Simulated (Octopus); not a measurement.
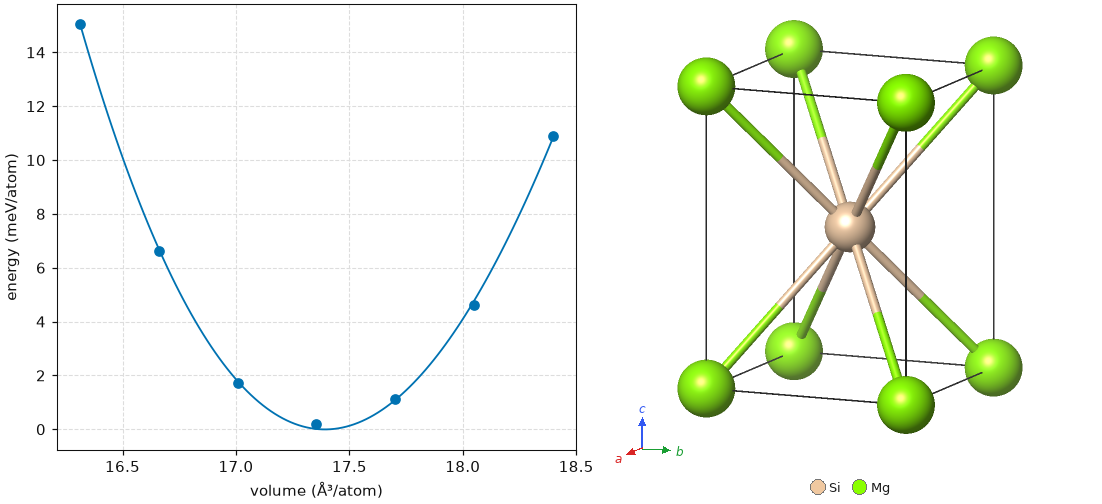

The picture above shows the energy against volume for MgSi, space group P4/mmm (No. 123). The conventional cell is drawn beside the plot.

Starting cell:
```
Si Mg
1.0
     2.90839    0.00000    0.00000
     0.00000    2.90839    0.00000
     0.00000    0.00000    4.10343
Si Mg
1 1
Direct
  0.50000 0.50000 0.50000
  0.00000 0.00000 0.00000
```

Computed with Octopus 16.4: DFT on a real-space grid with pseudopotentials, no spin polarisation; energies at scaled volumes of the given cell, shape and fractions fixed, counted from the fit's minimum, third-order Birch-Murnaghan fit. Level: PBE.

```
         setting                 value
          k mesh                 9×9×7
     occupations           Fermi–Dirac
  smearing width               0.05 eV
      potentials        pseudodojo_pbe
program settings  grid points 25,25,35
```

How stiff is the solid, and where is its volume at rest?

A third-order Birch–Murnaghan fit gives V0 = 17.39 Å³/atom, B0 = 65.2 GPa and B′ = 3.7.

Caveats: shape and atomic fractions are frozen while scaling, which makes layered, chain and framework solids too stiff.

Timing: 8 timed runs behind this (PBE equation of state; inputs of 2 atoms) needed 4 to 30 min of wall time each (median 4.4 min), on one thread of Arm Neoverse V2. The hosts were shared with other jobs, which can slow a run.
